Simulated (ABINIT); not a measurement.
# SrMg₂Bi₂: electron bands

SrMg₂Bi₂ (space group P3̄m1, No. 164); a = 4.830 Å and c = 7.983 Å. These bands were taken from a PBEsol calculation by ABINIT (a plane-wave cutoff of 1034 eV). Dots are the computed points. Zero is the top of the valence band.

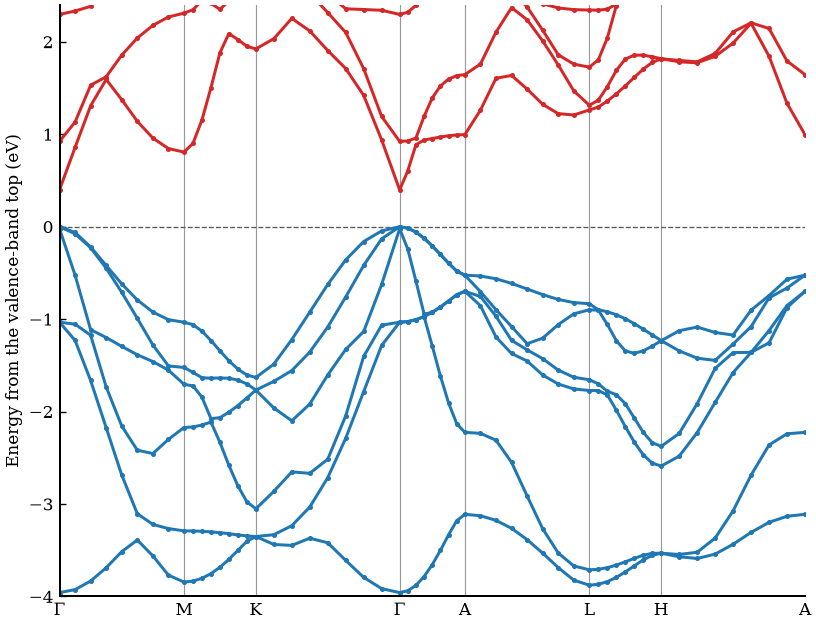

Both band edges lie at Γ on this path. The gap is 0.40 eV and direct on this path, to within 0.01 eV. The top valence bands (6 of them) reach down to −4.0 eV. The run leaves out spin–orbit coupling, which for Bi splits and shifts bands noticeably. Whether SrMg₂Bi₂ takes this structure at room conditions isn't tested here.

| point | highest filled (eV) | lowest empty (eV) | difference (eV) |
| --- | --- | --- | --- |
| Γ | 0.00 | 0.40 | 0.40 |
| M | −1.03 | 0.81 | 1.84 |
| K | −1.63 | 1.92 | 3.55 |
| A | −0.52 | 1.00 | 1.52 |
| L | −0.83 | 1.26 | 2.10 |
| H | −1.23 | 1.82 | 3.05 |

Wall times in the study that this comes from, which may hold more runs than are used here (ABINIT, PBEsol, SrMg2Bi2, 5 atoms, cutoff 38 Ha), all on 4 MPI ranks of Intel Xeon Platinum 8488C (Sapphire Rapids), shared host:

| run | k-mesh | wall time |
| --- | --- | --- |
| SCF | 6×6×4 | 2.2 min |
| bands | – | 3.6 min |

Each time is that of one step. Some steps read the files of earlier runs, which need not all be listed here.
